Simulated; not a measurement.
# GeBr₂Cl₂: reading failed and doubtful runs

3 inputs were typed for GeBr₂Cl₂. Each is run as it stands; the log then has to tell whether the result can be used.

Computed with an electronic-structure code, Gaussian basis. Level: the settings change from run to run.

## Step 1: The molecule

The geometry comes from an earlier relaxation with PBE0-D4 in a triple-zeta def2 set; it is a stationary point.

SMILES `[Cl][Ge]([Cl])([Br])[Br]`, 5 atoms, charge 0, spin multiplicity 1.

Atoms are counted from 1 here; the program's logs count them from 0.

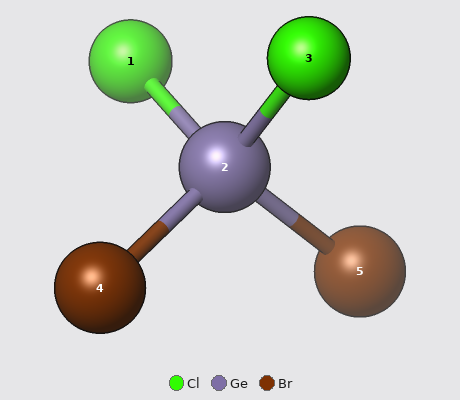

The structure; chlorine green, germanium purple, bromine brown; atoms are numbered from 1 in the order of the file.

## Step 2: Input 1

File in.yaml:

```yaml
crystal:
  periodic: [false, false, false]
  atoms:
    - {symbol: Cl, position_ang: [-0.577301, -0.323474, 2.087111]}
    - {symbol: Ge, position_ang: [0.027207, -0.008885, -0.016553]}
    - {symbol: Cl, position_ang: [1.671285, -1.296595, -0.330525]}
    - {symbol: Br, position_ang: [-1.728466, -0.648678, -1.412420]}
    - {symbol: Br, position_ang: [0.588424, 2.151652, -0.357210]}
basis:
  gaussian: {orbitals: ANO-RCC-VTZP, nuclear_model: gaussian}
magnetization: {spin_polarized: true, initial_magnetization: 0}
hamiltonian: {xc: {name: B97M-V}}
smearing: {width: 0.1}
output: {forces: true}
```

On the command line:

```
$ dft run in.yaml --threads 4 --pin off --events-out ev --progress --plain --max-ram 11315MiB
```

What it wrote:

```text
Error: YAML parse error: error: line 13 column 1: unknown field `smearing`, expected one of crystal, accuracy, basis, kpoints, hamiltonian, magnetization, projection, total_charge, correlation, batch, efield, external_charges, scf, relax, neb, saddle, md, ramp, phonons, dielectric, real_time, elastic, magnetic_configurations, gw, evaluate, workflow, output, checkpoint, execution
  --> <input>:13:1
   |
11 | magnetization: {spin_polarized: true, initial_magnetization: 0}
12 | hamiltonian: {xc: {name: B97M-V}}
13 | smearing: {width: 0.1}
   | ^ unknown field `smearing`, expected one of crystal, accuracy, basis, kpoints, hamiltonian, magnetization, projection, total_charge, correlation, batch, efield, external_charges, scf, relax, neb, saddle, md, ramp, phonons, dielectric, real_time, elastic, magnetic_configurations, gw, evaluate, workflow, output, checkpoint, execution
14 | output: {forces: true}
   |
```

Run time: 0.05 s. Hardware: 4 threads of Arm Neoverse V2, shared host.

What is wrong: Refused before any calculation. The input holds a key that doesn't belong there. Its coordinates are also moved off the relaxed structure (shortest distance 2.11 Å, against 2.12 Å), and have to be restored too. Cure: remove the key, or spell it as the input reference has it.

## Step 3: Input 2

File in.yaml:

```yaml
crystal:
  periodic: [false, false, false]
  atoms:
    - {symbol: Cl, position_ang: [-0.626052, -0.239910, 2.028016]}
    - {symbol: Ge, position_ang: [0.010218, -0.014540, 0.016536]}
    - {symbol: Cl, position_ang: [1.691432, -1.267771, -0.306860]}
    - {symbol: Br, position_ang: [-1.672426, -0.627965, -1.383518]}
    - {symbol: Br, position_ang: [0.596828, 2.150187, -0.354164]}
basis:
  gaussian: {orbitals: cc-pVDZ}
hamiltonian: {xc: {name: CCSD(T)}}
output: {forces: true}
```

Same command.

What it wrote:

```text
Error: YAML parse error: error: line 11 column 19: hamiltonian.xc: no functional is named "CCSD(T)"; the names, which are not case-sensitive, are SVWN5, SPW92, PBE, PBE0, PBEsol, revPBE, revPBE0, RPBE, rPW86-PBE, HSE06, wPBEh, LC-wPBE, HISS, HF, BLYP, B3LYP, B3LYP5, BHLYP, CAM-B3LYP, r2SCAN, r2SCANh, r2SCAN0, r2SCAN50, B97, wB97, wB97X, wB97X-V, B97M-V, wB97M-V, B2PLYP, B2GP-PLYP, PBE0-DH, PBE-QIDH
  --> <input>:11:19
   |
 9 | basis:
10 |   gaussian: {orbitals: cc-pVDZ}
11 | hamiltonian: {xc: {name: CCSD(T)}}
   |                   ^ hamiltonian.xc: no functional is named "CCSD(T)"; the names, which are not case-sensitive, are SVWN5, SPW92, PBE, PBE0, PBEsol, revPBE, revPBE0, RPBE, rPW86-PBE, HSE06, wPBEh, LC-wPBE, HISS, HF, BLYP, B3LYP, B3LYP5, BHLYP, CAM-B3LYP, r2SCAN, r2SCANh, r2SCAN0, r2SCAN50, B97, wB97, wB97X, wB97X-V, B97M-V, wB97M-V, B2PLYP, B2GP-PLYP, PBE0-DH, PBE-QIDH
12 | output: {forces: true}
   |
```

It took 0.05 s on 4 threads of Arm Neoverse V2, shared host.

**Diagnosis.** The program refused the input. The method's name isn't one that the program takes here. Cure: set xc to hf, put the coupled-cluster method under correlation, and drop any dispersion key.

## Step 4: Input 3

File in.yaml:

```yaml
crystal:
  periodic: [false, false, false]
  atoms:
    - {symbol: Cl, position_ang: [-0.356827, -0.273313, 1.409403]}
    - {symbol: Ge, position_ang: [0.018898, 0.068813, 0.011643]}
    - {symbol: Cl, position_ang: [0.976896, -0.856331, -0.204681]}
    - {symbol: Br, position_ang: [-1.221186, -0.513004, -0.902697]}
    - {symbol: Br, position_ang: [0.355510, 1.267515, -0.178752]}
basis:
  gaussian: {orbitals: pcseg-2, final_grid: {core_spheres: 8, valence_spheres: 7, degree: 23}}
hamiltonian: {xc: {name: r2SCAN50}, dispersion: d3bj}
output: {forces: true}
```

Launched as before.

What it wrote, cut to the lines that bear on the results:

```text
Warning: the engine holds no damping parameters fitted to this dispersion correction and functional, so the run takes those fitted to r2scan50 beside the three-body term, which d3bj leaves out (hamiltonian.dispersion, under Limitations)
Functional definition: r2SCAN50
  name "r2SCAN50"
  cite "Bursch, Neugebauer, Ehlert & Grimme, J. Chem. Phys. 156, 134105 (2022) doi:10.1063/5.0086040"
  cite "Furness, Kaplan, Ning, Perdew & Sun, J. Phys. Chem. Lett. 11, 8208 (2020) doi:10.1021/acs.jpclett.0c02405"
  cite "Furness, Kaplan, Ning, Perdew & Sun, J. Phys. Chem. Lett. 11, 9248 (2020) doi:10.1021/acs.jpclett.0c03077"
  parent r2scan
[...]
1290 factors; integrals over basis functions are off by at most 6.9e-4 eV
[...]
mean field -221560.71659791 eV, -8142.2061557255 hartree, gradient 3.1e-5 eV, S^2 0.000000; 0 other end points of the search recorded, 0 dependent functions left out
[...]
reference -221560.71660388 eV, -8142.2061559450 hartree; 68, 68 occupied and 129, 129 virtual orbitals, 1290 factors
Total energy: -221560.82961521 eV, -8142.2103090346 hartree
Atom 0 at    -0.356827    -0.273313     1.409403 Å, force   -20.032674   -14.641968    67.706908 eV/Å
Atom 1 at     0.018898     0.068813     0.011643 Å, force   -78.126775   -86.950023    15.076941 eV/Å
Atom 2 at     0.976896    -0.856331    -0.204681 Å, force    85.971544   -81.331333   -20.547232 eV/Å
Atom 3 at    -1.221186    -0.513004    -0.902697 Å, force   -42.242803   -17.746689   -30.275555 eV/Å
Atom 4 at     0.355510     1.267515    -0.178752 Å, force    54.430707   200.670014   -31.961062 eV/Å
Dipole moment:     0.130687     0.051199     0.047249 e Å
```

Wall time 8 s (4 threads of Arm Neoverse V2, shared host); peak memory 0.66 GiB.

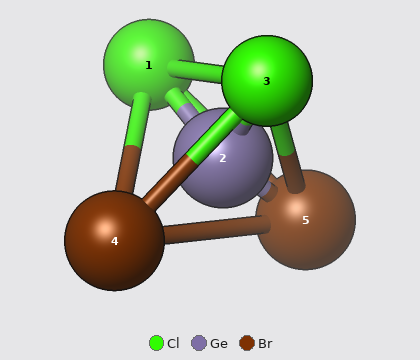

The geometry of this input.

Diagnosis: It ended without an error, which proves nothing about the input. The geometry is squeezed well below its size. The shortest distance is 1.26 Å (Ge2–Br5), against 2.12 Å in the relaxed molecule. Its coordinates are also moved off the relaxed structure (shortest distance 1.26 Å, against 2.12 Å), and have to be restored too. Its energy is no property of the relaxed molecule. Fix: use the relaxed coordinates.

## Step 5: Summary

```
input                level      ended                                                    cause    time
    1  B97M-V/ANO-RCC-VTZP    refused          the input holds a key that doesn't belong there  0.05 s
    2      CCSD(T)/cc-pVDZ    refused  the method's name isn't one that the program takes here  0.05 s
    3     r2SCAN50/pcseg-2  converged             the geometry is squeezed well below its size     8 s
```

2 refused, 1 converged. A refusal costs next to no computing time. The dangerous case is the input that converges on a wrong geometry, charge, spin, basis or grid: often only a look at the input shows it.
